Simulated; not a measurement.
# C₄H₇N: a spread of methods and bases, part 2 of 2

Gaussian basis; the settings change from run to run. The steps go on from the part before.

**6. B3LYP5/def2-SVPD**

Set apart from the defaults: multiplicity 3, the search for lower states set to light.

File in.yaml:

```yaml
crystal:
  periodic: [false, false, false]
  atoms:
    - {symbol: N, position_ang: [-1.490154, 0.836470, 0.470315]}
    - {symbol: C, position_ang: [-0.472704, -0.181573, 0.455624]}
    - {symbol: C, position_ang: [0.909737, 0.250693, 0.878309]}
    - {symbol: C, position_ang: [1.494472, -0.172385, -0.243222]}
    - {symbol: C, position_ang: [0.213449, -0.634423, -0.888079]}
    - {symbol: H, position_ang: [-2.360780, 0.492732, 0.084711]}
    - {symbol: H, position_ang: [-1.202312, 1.638459, -0.077796]}
    - {symbol: H, position_ang: [-0.842157, -1.042126, 1.024119]}
    - {symbol: H, position_ang: [1.270629, 0.717445, 1.787956]}
    - {symbol: H, position_ang: [2.527283, -0.212164, -0.570444]}
    - {symbol: H, position_ang: [0.144315, -1.698926, -1.135688]}
    - {symbol: H, position_ang: [-0.114778, -0.049302, -1.751805]}
basis:
  gaussian: {orbitals: def2-SVPD}
magnetization: {spin_polarized: true, initial_magnetization: 2}
hamiltonian: {xc: {name: B3LYP5}}
scf: {lower_state_search: light}
```

The run is started by

```
$ dft run in.yaml --threads 4 --pin off --events-out ev --progress --plain --max-ram 10444MiB
```

The log of the run (excerpt; [...] marks lines left out):

```text
Functional definition: B3LYP5
  name "B3LYP5"
  cite "Stephens, Devlin, Chabalowski & Frisch, J. Phys. Chem. 98, 11623 (1994) doi:10.1021/j100096a001"
  cite "Becke, Phys. Rev. A 38, 3098 (1988) doi:10.1103/PhysRevA.38.3098"
  cite "Lee, Yang & Parr, Phys. Rev. B 37, 785 (1988) doi:10.1103/PhysRevB.37.785"
  cite "Vosko, Wilk & Nusair, Can. J. Phys. 58, 1200 (1980) doi:10.1139/p80-159"
[...]
1299 factors; their error is unknown
[...]
mean field -5738.55228167 eV, -210.8879066210 hartree, gradient 5.1e-5 eV, S^2 2.007002; 2 other end points of the search recorded, 0 dependent functions left out
reference -5738.55255772 eV, -210.8879167655 hartree; 20, 18 occupied and 136, 138 virtual orbitals, 1299 factors
Total energy: -5738.55255772 eV, -210.8879167655 hartree
```

It took 3.8 s on 4 threads of Arm Neoverse V2, shared host.

⟨S²⟩ 2.007.

**7. B3LYP5/def2-SVPD**

Options: multiplicity 3, high accuracy, the search for lower states set to off.

in.yaml, as its differences from that of step 6:

```diff
@@ -19,2 +19,3 @@
 hamiltonian: {xc: {name: B3LYP5}}
-scf: {lower_state_search: light}
+accuracy: high
+scf: {lower_state_search: off}
```

The command is unchanged.

The log of the run (excerpt; [...] marks lines left out):

```text
Functional definition: B3LYP5
  name "B3LYP5"
  cite "Stephens, Devlin, Chabalowski & Frisch, J. Phys. Chem. 98, 11623 (1994) doi:10.1021/j100096a001"
  cite "Becke, Phys. Rev. A 38, 3098 (1988) doi:10.1103/PhysRevA.38.3098"
  cite "Lee, Yang & Parr, Phys. Rev. B 37, 785 (1988) doi:10.1103/PhysRevB.37.785"
  cite "Vosko, Wilk & Nusair, Can. J. Phys. 58, 1200 (1980) doi:10.1139/p80-159"
[...]
3191 factors; integrals over basis functions are off by at most 3.1e-9 eV
[...]
mean field -5738.55259476 eV, -210.8879181266 hartree, gradient 5.8e-8 eV, S^2 2.007002; 0 other end points of the search recorded, 0 dependent functions left out
reference -5738.55264063 eV, -210.8879198126 hartree; 20, 18 occupied and 136, 138 virtual orbitals, 3191 factors
Total energy: -5738.55264063 eV, -210.8879198126 hartree
Checks for a lower state left out: stability, starts, cluster_reference, orbital_swaps, neighbouring_geometries, increment
```

Wall time 7.5 s (4 threads of Arm Neoverse V2, shared host); peak memory 0.76 GiB.

⟨S²⟩ 2.007.

**8. BCCD(T)/def2-SVPD**

Options: 2 DIIS vectors.

in.yaml, as its differences from that of step 7:

```diff
@@ -17,5 +17,3 @@
   gaussian: {orbitals: def2-SVPD}
-magnetization: {spin_polarized: true, initial_magnetization: 2}
-hamiltonian: {xc: {name: B3LYP5}}
-accuracy: high
-scf: {lower_state_search: off}
+hamiltonian: {xc: {name: HF}}
+correlation: {method: bccd_t, diis_vectors: 2}
```

Launched as before.

The log of the run (excerpt; [...] marks lines left out):

```text
Functional definition: HF
  name "HF"
  cite "Fock, Z. Phys. 61, 126 (1930) doi:10.1007/BF01340294"
  parent pbe
[...]
1556 factors; integrals over basis functions are off by at most 1.1e-3 eV
[...]
mean field -5708.54542903 eV, -209.7851751259 hartree, gradient 2.5e-6 eV, S^2 0.000000; 0 other end points of the search recorded, 0 dependent functions left out
5 core orbitals not correlated: weight in the atoms' cores, before any rotation towards them, 1.000 or more for the frozen orbitals, at most 0.000 for the correlated occupied ones
reference -5708.54542903 eV, -209.7851751259 hartree; 14, 14 occupied and 137, 137 virtual orbitals, 1556 factors
second order -20.14295492 eV of doubles, -0.00000000 eV of singles
cycle   1  -20.76994414 eV  change   -6.3e-1 eV  update   9.5e-2
[...]
cycle  11  -21.36424966 eV  change    1.7e-5 eV  update   7.9e-6
perturbative correction -0.86232221 eV, -0.0316897567 hartree
Total energy: -5730.77200090 eV, -210.6019865765 hartree
```

Wall time 26 s (4 threads of Arm Neoverse V2, shared host); peak memory 1.9 GiB.

**9. wB97X-V/x2c-TZVPPall**

Set apart from the defaults: unrestricted orbitals, a grid of angular degree 11, finite nuclei, a point charge of 1.00 e beside it, the search for lower states set to full.

in.yaml, as its differences from that of step 8:

```diff
@@ -16,4 +16,6 @@
 basis:
-  gaussian: {orbitals: def2-SVPD}
-hamiltonian: {xc: {name: HF}}
-correlation: {method: bccd_t, diis_vectors: 2}
+  gaussian: {orbitals: x2c-TZVPPall, final_grid: {core_spheres: 5, valence_spheres: 4, degree: 11}, nuclear_model: gaussian, point_charges: [{charge: 1.00, position_ang: [5.709, -0.427, -0.274]}]}
+magnetization: {spin_polarized: true, initial_magnetization: 0}
+hamiltonian: {xc: {name: wB97X-V}}
+scf: {lower_state_search: full}
+output: {forces: true}
```

Same command.

The log of the run (excerpt; [...] marks lines left out):

```text
Functional definition: wB97X-V
  name "wB97X-V"
  cite "Mardirossian & Head-Gordon, Phys. Chem. Chem. Phys. 16, 9904 (2014) doi:10.1039/C3CP54374A"
  cite "Becke, J. Chem. Phys. 107, 8554 (1997) doi:10.1063/1.475007"
  cite "Vydrov & Van Voorhis, J. Chem. Phys. 133, 244103 (2010) doi:10.1063/1.3521275"
[...]
      + integral(e_c_pw_opposite_spin*poly(b97_u_opposite, cos0, cos1)) + vv10(b, c)
1288 factors; their error is unknown
333 factors; integrals over basis functions are off by at most 7.0e-6 eV
[...]
mean field -5753.46195793 eV, -211.4358271175 hartree, gradient 7.8e-5 eV, S^2 0.000000; 0 other end points of the search recorded, 0 dependent functions left out
[...]
reference -5753.46195723 eV, -211.4358270915 hartree; 19, 19 occupied and 234, 234 virtual orbitals, 1288 factors
Total energy: -5753.46195723 eV, -211.4358270915 hartree
Relativity: scalar
[...]
Atom 2 at     0.909737     0.250693     0.878309 Å, force     0.371649     0.111205     0.098463 eV/Å
Atom 3 at     1.494472    -0.172385    -0.243222 Å, force    -0.168581    -0.011542     0.269583 eV/Å
Atom 4 at     0.213449    -0.634423    -0.888079 Å, force    -0.207170    -0.134491    -0.353539 eV/Å
Atom 5 at    -2.360780     0.492732     0.084711 Å, force     0.006610     0.028537     0.005866 eV/Å
Atom 6 at    -1.202312     1.638459    -0.077796 Å, force    -0.087953     0.068128     0.029638 eV/Å
Atom 7 at    -0.842157    -1.042126     1.024119 Å, force     0.105054    -0.022716    -0.008145 eV/Å
Atom 8 at     1.270629     0.717445     1.787956 Å, force    -0.001132     0.049352     0.063813 eV/Å
Atom 9 at     2.527283    -0.212164    -0.570444 Å, force     0.202106     0.013874    -0.071788 eV/Å
Atom 10 at     0.144315    -1.698926    -1.135688 Å, force    -0.002726    -0.003229     0.022102 eV/Å
Atom 11 at    -0.114778    -0.049302    -1.751805 Å, force     0.036209    -0.007589    -0.025872 eV/Å
Dipole moment:    -0.343146    -0.042598    -0.198587 e Å
```

Run time: 8.5 s. Hardware: 4 threads of Arm Neoverse V2, shared host; peak memory 0.89 GiB.

Largest force 0.431 eV/Å, dipole 1.92 D, ⟨S²⟩ 0.000.

**10. r2SCAN0/def2-TZVP**

This run has finite nuclei.

in.yaml, as its differences from that of step 9:

```diff
@@ -16,6 +16,4 @@
 basis:
-  gaussian: {orbitals: x2c-TZVPPall, final_grid: {core_spheres: 5, valence_spheres: 4, degree: 11}, nuclear_model: gaussian, point_charges: [{charge: 1.00, position_ang: [5.709, -0.427, -0.274]}]}
-magnetization: {spin_polarized: true, initial_magnetization: 0}
-hamiltonian: {xc: {name: wB97X-V}}
-scf: {lower_state_search: full}
+  gaussian: {orbitals: def2-TZVP, nuclear_model: gaussian}
+hamiltonian: {xc: {name: r2SCAN0}}
 output: {forces: true}
```

The command is unchanged.

The log of the run (excerpt; [...] marks lines left out):

```text
Functional definition: r2SCAN0
  name "r2SCAN0"
  cite "Bursch, Neugebauer, Ehlert & Grimme, J. Chem. Phys. 156, 134105 (2022) doi:10.1063/5.0086040"
  cite "Furness, Kaplan, Ning, Perdew & Sun, J. Phys. Chem. Lett. 11, 8208 (2020) doi:10.1021/acs.jpclett.0c02405"
  cite "Furness, Kaplan, Ning, Perdew & Sun, J. Phys. Chem. Lett. 11, 9248 (2020) doi:10.1021/acs.jpclett.0c03077"
  parent r2scan
[...]
1183 factors; their error is unknown
[...]
mean field -5748.41175022 eV, -211.2502354070 hartree, gradient 7.7e-5 eV, S^2 0.000000; 0 other end points of the search recorded, 0 dependent functions left out
[...]
reference -5748.41175947 eV, -211.2502357470 hartree; 19, 19 occupied and 178, 178 virtual orbitals, 1183 factors
Total energy: -5748.41175947 eV, -211.2502357470 hartree
Atom 0 at    -1.490154     0.836470     0.470315 Å, force    -0.046649     0.034157    -0.161666 eV/Å
[...]
Atom 2 at     0.909737     0.250693     0.878309 Å, force     0.078165    -0.027839    -0.120814 eV/Å
Atom 3 at     1.494472    -0.172385    -0.243222 Å, force    -0.045909     0.053667     0.143715 eV/Å
Atom 4 at     0.213449    -0.634423    -0.888079 Å, force    -0.029669    -0.015501    -0.066806 eV/Å
Atom 5 at    -2.360780     0.492732     0.084711 Å, force     0.173008     0.062224     0.064833 eV/Å
Atom 6 at    -1.202312     1.638459    -0.077796 Å, force    -0.047249    -0.161264     0.094218 eV/Å
Atom 7 at    -0.842157    -1.042126     1.024119 Å, force     0.045249     0.119806    -0.077921 eV/Å
Atom 8 at     1.270629     0.717445     1.787956 Å, force    -0.047699    -0.067056    -0.129061 eV/Å
Atom 9 at     2.527283    -0.212164    -0.570444 Å, force    -0.146932     0.005372     0.048949 eV/Å
Atom 10 at     0.144315    -1.698926    -1.135688 Å, force     0.013306     0.141632     0.035011 eV/Å
Atom 11 at    -0.114778    -0.049302    -1.751805 Å, force     0.045494    -0.071910     0.115221 eV/Å
Dipole moment:    -0.018695    -0.066600    -0.252656 e Å
```

Wall time 4.4 s (4 threads of Arm Neoverse V2, shared host).

Largest force 0.195 eV/Å, dipole 1.26 D.

**11. The runs in one table**

```csv
level,charge,multiplicity,geometry,functions,energy (eV),time
rPW86-PBE/def2-TZVPP,0,1,relaxed,253,-5765.827,5.5 s
PBE/STO-3G,0,1,relaxed,32,-5671.534,0.35 s
BHLYP/def2-TZVPP,-1,2,scaled,253,-5745.956,37 s
SPW92/def2-TZVPP,0,3,relaxed,253,-5696.050,2.1 s
B3LYP5/def2-SVPD,0,3,relaxed,156,-5738.553,3.8 s
B3LYP5/def2-SVPD,0,3,relaxed,156,-5738.553,7.5 s
BCCD(T)/def2-SVPD,0,1,relaxed,156,-5730.772,26 s
wB97X-V/x2c-TZVPPall,0,1,"relaxed, point charge",253,-5753.462,8.5 s
r2SCAN0/def2-TZVP,0,1,relaxed,197,-5748.412,4.4 s
```

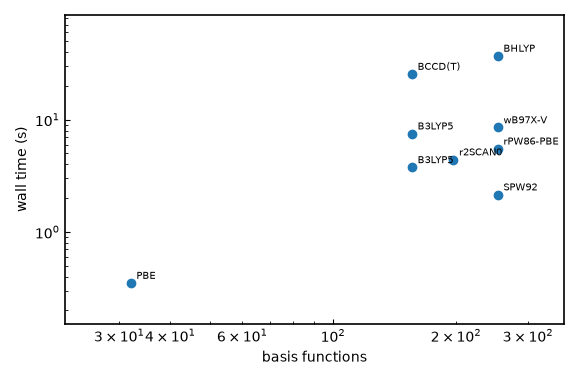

Wall time against the number of basis functions (shared host).

**12. Summary of results**

This closing draws on all 2 parts.

| quantity | value |
| --- | --- |
| runs | 9 |
| quickest | PBE/STO-3G, 0.35 s |
| slowest | BHLYP/def2-TZVPP, 37 s |
| spread of total energies, same state and geometry | 94.3 eV |
| dipole, same state and geometry | 1.17 to 1.26 D |

BHLYP/def2-TZVPP took 106 times as long as PBE/STO-3G. The jobs differ in tasks and options as well as level. Total energies at one charge and spin differ by 94 eV between levels, so only differences within one level mean anything. At the PBE0-D4/def2-TZVP geometry and in the same state, the sound runs without point charges leave forces up to 0.57 eV/Å (rPW86-PBE/def2-TZVPP).
